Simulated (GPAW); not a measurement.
# Ag L₃ ELNES/XANES of AgCl (Pm-3m) from DFT

Aim: the near-edge shape at the Ag L₃ edge of AgCl (Pm-3m), and what the core hole does to it.

Calculated with GPAW 26.7.0; X-ray absorption from dipole matrix elements to empty bands, plane-wave PAW LDA.

## Step 1: Starting point

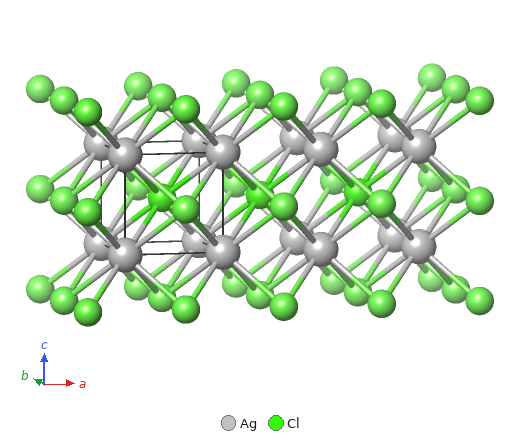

Start, viewed slightly off an axis; silver light grey, chlorine green. 3×1×1 cells are drawn. Some periodic images of atoms are drawn too.

As a file:

```cif
data_structure
_symmetry_space_group_name_H-M 'Pm-3m'
_symmetry_Int_Tables_number 221
_cell_length_a 3.4340
_cell_length_b 3.4340
_cell_length_c 3.4340
_cell_angle_alpha 90.000
_cell_angle_beta 90.000
_cell_angle_gamma 90.000
_cell_volume 40.49
loop_
_atom_site_label
_atom_site_type_symbol
_atom_site_symmetry_multiplicity
_atom_site_Wyckoff_symbol
_atom_site_fract_x
_atom_site_fract_y
_atom_site_fract_z
_atom_site_occupancy
Ag1 Ag 1 a 0.00000 0.00000 0.00000 1
Cl1 Cl 1 b 0.50000 0.50000 0.50000 1
```

## Step 2: Ground state of the crystal

A plain self-consistent run shows whether there is a gap, which decides the set-up of the core-hole run.

The input, scf.py:

```python
import numpy as np
from ase import Atoms
from ase.parallel import parprint, paropen
from gpaw import GPAW, PW, FermiDirac, Mixer, MixerDif, setup_paths
from gpaw.test import gen
setup_paths.insert(0, '.')
gen('Ag', name='nch2p', xcname='LDA', corehole=(2, 1, 0), write_xml=True)
from gpaw.mpi import world
world.barrier()

atoms = Atoms('AgCl',
    cell=[[3.433973, 0, 0],
     [0, 3.433973, 0],
     [0, 0, 3.433973]],
    scaled_positions=[[0, 0, 0],
     [0.5, 0.5, 0.5]],
    pbc=True)
atoms.calc = calc = GPAW(legacy_gpaw=True, mode=PW(430, force_complex_dtype=True), xc='LDA', setups={0: 'nch2p'},
    kpts={'size': (7, 7, 7), 'gamma': True}, occupations=FermiDirac(0.05),
    charge=0, mixer=Mixer(0.1, 5, 50), maxiter=150,
    convergence={'density': 0.0001, 'eigenstates': 1e-6}, txt='scf.txt')
energy = atoms.get_potential_energy() + calc.get_reference_energy()
ef = calc.get_fermi_level()
out = dict(energy=energy, fermi=ef, forces=atoms.get_forces().tolist())
parprint(f'all-electron energy {energy:.4f} eV, Fermi level {ef:.4f} eV')
ev = np.array([[calc.get_eigenvalues(k, s) for k in range(len(calc.get_ibz_k_points()))] for s in range(calc.get_number_of_spins())])
out['homo'], out['lumo'], out['counts'] = ev[ev < ef].max(), ev[ev > ef].min(), sorted(set((ev < ef).sum((0, 2)).tolist()))
out['filled'] = (ev[:, 0] < ef).sum(1).tolist()
import json
with paropen('out.json', 'w') as f:
    json.dump(out, f)
```

On the command line:

```
> OMP_NUM_THREADS=1 mpirun -n 4 gpaw python scf.py
```

Numbers of over 12 decimals in the logs are rounded to 6 here.

What it wrote:

```text
Input parameters:
  convergence: {density: 0.0001,
                eigenstates: 1e-06}
  kpts: {gamma: True,
         size: (7, 7, 7)}
  maxiter: 150
  mixer: {backend: pulay,
          beta: 0.1,
          method: separate,
          nmaxold: 5,
          weight: 50}
  mode: {ecut: 430.0,
         force_complex_dtype: True,
         name: pw}
  occupations: {fixmagmom: False,
                name: fermi-dirac,
                width: 0.05}
  setups: {0: nch2p}

Initialize ...

[... PAW data sets ...]

Reference energy: -156983.661887  # eV

Spin-paired calculation

[... convergence settings ...]
Symmetries present (total): 48
  [... symmetry matrices ...]

343 k-points: 7 x 7 x 7 Monkhorst-Pack grid
20 k-points in the irreducible part of the Brillouin zone
       k-points in crystal coordinates                weights
   0:     0.00000000    0.00000000    0.00000000          1/343
   1:     0.14285714    0.00000000    0.00000000          6/343
   2:     0.14285714    0.14285714    0.00000000         12/343
   3:     0.14285714    0.14285714    0.14285714          8/343
   4:     0.28571429    0.00000000    0.00000000          6/343
   5:     0.28571429    0.14285714    0.00000000         24/343
   6:     0.28571429    0.14285714    0.14285714         24/343
   7:     0.28571429    0.28571429    0.00000000         12/343
   8:     0.28571429    0.28571429    0.14285714         24/343
   9:     0.28571429    0.28571429    0.28571429          8/343
          ...
  19:     0.42857143    0.42857143    0.42857143          8/343

Wave functions: Plane wave expansion
  Cutoff energy: 430.000 eV
  Number of coefficients (min, max): 799, 830
  Pulay-stress correction: 0.000000 eV/Ang^3 (de/decut=0.000000)
  Using FFTW library
  Wavefunction extrapolation:
    Improved wavefunction reuse through dual PAW basis

Occupation numbers: Fermi-Dirac:
  width: 0.0500  # eV

Eigensolver
   Davidson(niter=2)

Densities:
  Coarse grid: 18*18*18 grid
  Fine grid: 36*36*36 grid
  Total Charge: 0.000000

Density mixing:
  Method: separate
  Backend: pulay
  Linear mixing parameter: 0.1
  old densities: 5
  Width of damping distribution: 1.1
  Damping of long wavelength oscillations: 50

[... Hamiltonian set-up ...]
Number of atoms: 2
Number of atomic orbitals: 16
Number of bands in calculation: 16
Number of valence electrons: 24
Bands to converge: occupied

... initialized

Initializing position-dependent things.

Density initialized from atomic densities
Creating initial wave functions:
  16 bands from LCAO basis set

Positions:
   0 Ag     0.000000    0.000000    0.000000    ( 0.0000,  0.0000,  0.0000)
   1 Cl     1.716986    1.716986    1.716986    ( 0.0000,  0.0000,  0.0000)

Unit cell:
           periodic     x           y           z      points  spacing
  1. axis:    yes    3.433973    0.000000    0.000000    18     0.1908
  2. axis:    yes    0.000000    3.433973    0.000000    18     0.1908
  3. axis:    yes    0.000000    0.000000    3.433973    18     0.1908

  Lengths:   3.433973   3.433973   3.433973
  Angles:   90.000000  90.000000  90.000000

Effective grid spacing dv^(1/3) = 0.1908

iter:   1    -6.717829
iter:   2    -6.617198   -1.98  -1.54
iter:   3    -6.490206   -2.12  -1.61
iter:   4    -6.504654   -3.18  -1.83
iter:   5    -6.476252   -3.26  -1.90
iter:   6    -6.475207   -4.36  -2.72
iter:   7    -6.472536c  -3.61  -2.78
iter:   8    -6.472415c  -4.29  -3.08
iter:   9    -6.472428c  -5.70  -3.39
iter:  10    -6.472403c  -5.76  -3.31
iter:  11    -6.472400c  -7.06c -4.21c

Converged after 11 iterations.

Dipole moment: (-0.000000, -0.000000, -0.000000) |e|*Ang

Energy contributions relative to reference atoms: (reference = -156983.661887)

Kinetic:         +2.673797
Potential:       -3.168082
External:        +0.000000
XC:              -6.010066
Entropy (-ST):   -0.000451
Local:           +0.032177
SIC:             +0.000000
--------------------------
Free energy:     -6.472626
Extrapolated:    -6.472400

Showing only first 2 kpts
 Kpt  Band  Eigenvalues  Occupancy
  0    10      2.30195    2.00000
  0    11      2.30195    2.00000
  0    12      4.09855    0.32502
  0    13     13.01010    0.00000

  1    10      2.79884    2.00000
  1    11      2.79884    2.00000
  1    12      5.04821    0.00000
  1    13     12.98191    0.00000

Fermi level: 4.01657

Gap: 0.324 eV
Transition (v -> c):
  (s=0, k=10, n=11, [0.43, 0.00, 0.00]) -> (s=0, k=0, n=12, [0.00, 0.00, 0.00])
Direct/indirect transitions are different
Direct gap: 1.797 eV
Transition at: (s=0, k=0, n=11, [0.00, 0.00, 0.00])

Forces in eV/Ang:
  0 Ag   -0.00000   -0.00000    0.00000
  1 Cl    0.00000   -0.00000    0.00000
Scalar-relativistic atomic LDA calculation for Ag (Silver, Z=47)
Core hole in 2p state (2p occupation: 6.0)
750 radial gridpoints.
|------------------------------------------------|
|------------------------------------------------|
[... the atom generator's iteration count ...]

Energy contributions:
-------------------------
Kinetic:    +5510.000836
XC:          -144.101411
Potential: -10674.873107
-------------------------
Total:      -5308.973682

state      eigenvalue         ekin         rmax
-----------------------------------------------
1s^2.0 :  -928.776947  1179.357643        0.020
2s^2.0 :  -136.824728   242.894140        0.114
2p^6.0 :  -122.903624   232.029195        0.091
3s^2.0 :   -25.066491    67.390895        0.333
3p^6.0 :   -20.478896    62.614659        0.326
3d^10.0:   -13.189680    56.492786        0.273
4s^2.0 :    -3.490816    17.123243        0.822
4p^6.0 :    -2.156374    14.169811        0.875
4d^10.0:    -0.281652     7.720670        1.037
5s^1.0 :    -0.173029     1.452445        2.486
5p^0.0 :    -0.031010     0.511555        3.670
-----------------------------------------------
(units: Bohr and Hartree)

Generating PAW setup
Kinetic energy of the core from tauc = 5480.834994470322
Cutoffs:
rc(s)=2.430
rc(p)=2.510
rc(d)=2.230
rc(vbar)=2.460
rc(comp)=2.370
rc(nct)=2.510

Kinetic energy of the core states: 5346.322821
Charge: 0.0
Core electrons: 30.0
Valence electrons: 17.0
Pseudo-core charge: 0.069447
Shape function alpha=1.780
Pseudo-electron charge 6.189384
state    eigenvalue         norm
--------------------------------
5s(1) :    -0.173029     1.052842
*s    :     0.826971
4p(6) :    -2.156374     0.098157
5p(0) :    -0.031010     1.000632
4d(10):    -0.281652     0.447815
*d    :     0.718348
--------------------------------

Diagonalizing with gridspacing h=0.050

state   all-electron     PAW
-------------------------------
5s:      -0.173029    -0.173164
4p:      -2.156374    -2.156890
4d:      -0.281652    -0.282465
*f:                    0.070818
-------------------------------
all-electron energy -156990.1343 eV, Fermi level 4.0166 eV
```

Wall time 5.7 s (4 MPI ranks of Intel Xeon Platinum 8488C (Sapphire Rapids), shared host); peak memory 0.16 GiB.

The mesh shows a gap of only 0.32 eV, so the system is treated as a metal and the core electron is put at the Fermi level (neutral cell).

## Step 3: Spectrum without a core hole, Ag atom 1

Without a hole the spectrum is the empty density of states of the right symmetry on the absorber, weighted by matrix elements. It needs only the small cell and serves as the baseline. The data set with a hole of occupation 0 only carries the core orbital.

The absorber has 8 Cl at 2.97 Å (cubic, site symmetry m-3m).

The input, xas.py:

```python
import numpy as np
from ase import Atoms
from ase.parallel import parprint, paropen
from gpaw import GPAW, PW, FermiDirac, Mixer, MixerDif, setup_paths
from gpaw.test import gen
setup_paths.insert(0, '.')
gen('Ag', name='nch2p', xcname='LDA', corehole=(2, 1, 0), write_xml=True)
from gpaw.mpi import world
world.barrier()

atoms = Atoms('AgCl',
    cell=[[3.433973, 0, 0],
     [0, 3.433973, 0],
     [0, 0, 3.433973]],
    scaled_positions=[[0, 0, 0],
     [0.5, 0.5, 0.5]],
    pbc=True)
atoms.calc = calc = GPAW(legacy_gpaw=True, mode=PW(430, force_complex_dtype=True), xc='LDA', setups={0: 'nch2p'},
    kpts={'size': (10, 10, 10), 'gamma': True}, occupations=FermiDirac(0.1),
    charge=0, mixer=Mixer(0.1, 5, 50), maxiter=150,
    convergence={'density': 0.0001, 'eigenstates': 1e-6}, txt='scf.txt')
energy = atoms.get_potential_energy() + calc.get_reference_energy()
ef = calc.get_fermi_level()
out = dict(energy=energy, fermi=ef, forces=atoms.get_forces().tolist())
parprint(f'all-electron energy {energy:.4f} eV, Fermi level {ef:.4f} eV')
ev = np.array([[calc.get_eigenvalues(k, s) for k in range(len(calc.get_ibz_k_points()))] for s in range(calc.get_number_of_spins())])
out['homo'], out['lumo'], out['counts'] = ev[ev < ef].max(), ev[ev > ef].min(), sorted(set((ev < ef).sum((0, 2)).tolist()))
out['filled'] = (ev[:, 0] < ef).sum(1).tolist()

from ase.units import Ha
from gpaw.xas import dipole_matrix_elements
nb = int(calc.get_number_of_electrons() / 2) + 27
top = nb
nscf = calc.fixed_density(kpts={'size': (8, 8, 8), 'gamma': True},
    convergence={'eigenstates': 1.0}, txt='nscf.txt')
nscf.diagonalize_full_hamiltonian(nbands=nb)
cell = atoms.cell.array
ops = [cell.T @ U.T @ np.linalg.inv(cell.T) for U in nscf.wfs.kd.symmetry.op_scc]
E = np.arange(-25, 34, 0.1)
fwhm = np.interp(E, [4, 25], [2.4, 3.5])
Y, X, zero, highest = 0, 0, 1e9, 1e9
for spin in range(nscf.get_number_of_spins()):
    wfs = nscf.wfs
    mine = wfs.bd.get_slice()  # this rank's bands
    A = dipole_matrix_elements(wfs.setups[0])
    eps = np.zeros((wfs.kd.nibzkpts, nb))
    d = np.zeros((3, A.shape[1], wfs.kd.nibzkpts, nb), complex)
    for kpt in wfs.kpt_u:
        if kpt.s == spin and 0 in kpt.P_ani:
            eps[kpt.k, mine] = kpt.eps_n * Ha
            d[:, :, kpt.k, mine] = (kpt.weight * wfs.nspins / 2) ** 0.5 * np.inner(A, kpt.P_ani[0])
    world.sum(eps)
    world.sum(d)
    T = np.einsum('amkn,bmkn->abkn', d, d.conj()).real
    T = sum(np.einsum('ai,ijkn,bj->abkn', R, T, R) for R in ops) / len(ops)
    empty = eps > ef
    zero, highest = min(zero, eps[empty].min()), min(highest, eps[:, top - 1].min())
    lines = [(eps, T, empty)] if spin == 0 else lines + [(eps, T, empty)]
for eps, T, empty in lines:
    f = np.einsum('aakn->akn', T).reshape(3, -1)
    x = eps.ravel() - zero
    w = np.interp(x, E, fwhm) / 2.35482
    g = np.exp(-0.5 * ((E[:, None] - x) / w) ** 2) / (w * (2 * np.pi) ** 0.5)
    Y = Y + (f * empty.ravel()) @ g.T
    X = X + (f * ~empty.ravel()) @ g.T
out.update(E=E.round(2).tolist(), xas=Y.tolist(), xes=X.tolist(), zero=zero, valid=highest - zero, nk=len(eps), nb=nb)
for i in range(0, len(E), 10):
    parprint(f'{E[i]:7.2f}', *(f'{v:10.3e}' for v in Y[:, i]))
import json
with paropen('out.json', 'w') as f:
    json.dump(out, f)
```

On the command line:

```
> OMP_NUM_THREADS=1 mpirun -n 4 gpaw python xas.py
```

What it wrote:

```text
Input parameters:
  convergence: {density: 0.0001,
                eigenstates: 1e-06}
  kpts: {gamma: True,
         size: (10, 10, 10)}
  maxiter: 150
  mixer: {backend: pulay,
          beta: 0.1,
          method: separate,
          nmaxold: 5,
          weight: 50}
  mode: {ecut: 430.0,
         force_complex_dtype: True,
         name: pw}
  occupations: {fixmagmom: False,
                name: fermi-dirac,
[...]
*d    :     0.718348
--------------------------------

Diagonalizing with gridspacing h=0.050

state   all-electron     PAW
-------------------------------
5s:      -0.173029    -0.173164
4p:      -2.156374    -2.156890
4d:      -0.281652    -0.282465
*f:                    0.070818
-------------------------------
all-electron energy -156990.1350 eV, Fermi level 4.2627 eV
[...]
32.00  4.534e-06  4.534e-06  4.534e-06
  33.00  4.774e-06  4.774e-06  4.774e-06
[key lines of the parts left out:]
Converged after 11 iterations.
Dipole moment: (-0.000000, -0.000000, -0.000000) |e|*Ang
Free energy:     -6.473903
Fermi level: 4.26272
```

It took 17 s on 4 MPI ranks; peak memory 0.25 GiB.

The Ag L₃ spectrum, Ag atom 1, no core hole (energy from the lowest empty level; intensity scaled to a mean of 1 over the first 20 eV):

```csv
E (eV),intensity
-2.0,0.00
-0.5,0.03
1.0,0.30
2.5,0.63
4.0,0.37
5.5,0.54
7.0,0.84
8.5,0.87
10.0,0.77
11.5,0.91
13.0,1.29
14.5,1.58
16.0,1.82
17.5,1.69
19.0,1.44
20.5,1.47
22.0,1.67
23.5,1.68
25.0,1.58
26.5,1.49
28.0,1.39
29.5,1.32
31.0,1.40
```

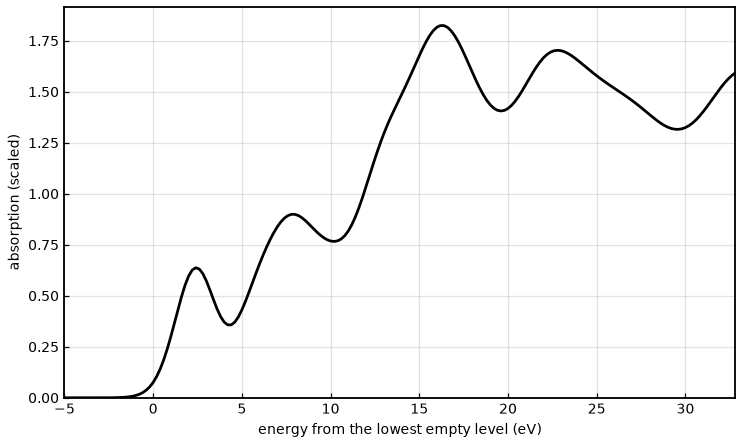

The Ag L₃ edge, Ag atom 1, no core hole: main maxima at 7.8, 16.2 and 22.8 eV.

Main maxima below 30 eV (height): 2.4 eV (0.64), 7.8 eV (0.90), 16.2 eV (1.82) and 22.8 eV (1.70). At an L edge the dipole rule selects empty d and s states; the absorber's d shell is nominally full, so the onset shows only d character mixed into the empty bands.

The same matrix elements for filled bands give the Ag L₃ emission of Ag atom 1 (ground-state approximation; energy from the lowest empty level, largest value 1):

```csv
E (eV),emission
-24.0,0.00
-22.5,0.00
-21.0,0.00
-19.5,0.00
-18.0,0.00
-16.5,0.00
-15.0,0.00
-13.5,0.00
-12.0,0.00
-10.5,0.00
-9.0,0.00
-7.5,0.01
-6.0,0.09
-4.5,0.51
-3.0,1.00
-1.5,0.50
0.0,0.08
1.5,0.00
3.0,0.00
```

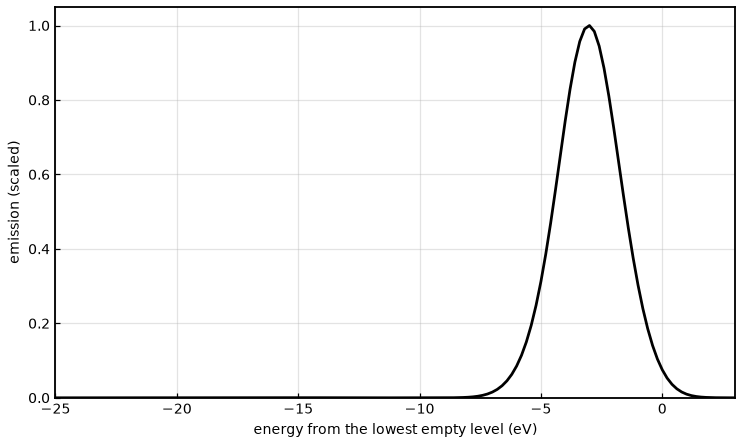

X-ray emission from the filled bands.

Emission maxima: -3.0 eV (1.00).

## Step 4: Supercell without a hole, the energy reference

The photon energy needs a difference of total energies, so the cell and mesh of the coming hole run are first run without a hole.

Changes to scf.py since step 2:

```diff
@@ -10,11 +10,17 @@
 
-atoms = Atoms('AgCl',
-    cell=[[3.433973, 0, 0],
-     [0, 3.433973, 0],
-     [0, 0, 3.433973]],
+atoms = Atoms('Ag4Cl4',
+    cell=[[3.433973, 3.433973, 3.433973],
+     [-3.433973, 3.433973, -3.433973],
+     [-3.433973, -3.433973, 3.433973]],
     scaled_positions=[[0, 0, 0],
-     [0.5, 0.5, 0.5]],
+     [0, 0.5, 0.5],
+     [0.5, 0, 0.5],
+     [0.5, 0.5, 0],
+     [0.5, 0, 0],
+     [0.5, 0.5, 0.5],
+     [0, 0, 0.5],
+     [0, 0.5, 0]],
     pbc=True)
 atoms.calc = calc = GPAW(legacy_gpaw=True, mode=PW(430, force_complex_dtype=True), xc='LDA', setups={0: 'nch2p'},
-    kpts={'size': (7, 7, 7), 'gamma': True}, occupations=FermiDirac(0.05),
+    kpts={'size': (5, 5, 5), 'gamma': True}, occupations=FermiDirac(0.1),
     charge=0, mixer=Mixer(0.1, 5, 50), maxiter=150,
```

On the command line:

```
> OMP_NUM_THREADS=1 mpirun -n 4 gpaw python scf.py
```

What it wrote:

```text
Input parameters:
  convergence: {density: 0.0001,
                eigenstates: 1e-06}
  kpts: {gamma: True,
         size: (5, 5, 5)}
  maxiter: 150
  mixer: {backend: pulay,
          beta: 0.1,
          method: separate,
          nmaxold: 5,
          weight: 50}
  mode: {ecut: 430.0,
         force_complex_dtype: True,
         name: pw}
  occupations: {fixmagmom: False,
                name: fermi-dirac,
[...]
*s    :     0.826971
4p(6) :    -2.156374     0.098157
5p(0) :    -0.031010     1.000632
4d(10):    -0.281652     0.447815
*d    :     0.718348
--------------------------------

Diagonalizing with gridspacing h=0.050

state   all-electron     PAW
-------------------------------
5s:      -0.173029    -0.173164
4p:      -2.156374    -2.156890
4d:      -0.281652    -0.282465
*f:                    0.070818
-------------------------------
all-electron energy -627960.5398 eV, Fermi level 4.2110 eV
[key lines of the parts left out:]
Converged after 11 iterations.
Dipole moment: (0.000000, -0.000000, -0.000000) |e|*Ang
Free energy:    -25.896810
Fermi level: 4.21100
```

Wall time 14 s (4 MPI ranks); peak memory 0.21 GiB; 53 s of CPU time.

Reference energy: -627960.540 eV with the cores included.

(Part 1 of 2 ends here.)

[Banner, clock and machine lines of the logs are left out without a mark of their own.]

[Logs are printed without paths, hosts, clocks, repeated set-up lines and the standing remarks that a program may print on its own settings, such as how far it seeks lower states.]

[Hosts, paths, dates, database ids (printed as entryN), source tags and the programs' standing remarks are cut or masked in the printed files.]

[Lists of maxima count a maximum above −3 eV only where it reaches 4 % of the highest in the window and stands out from its surroundings by 2 % of it (1.5 % where it reaches 55 %); shoulders and weaker maxima are passed over, and of the rest the first, up to two pre-edge ones and the few strongest are named.]
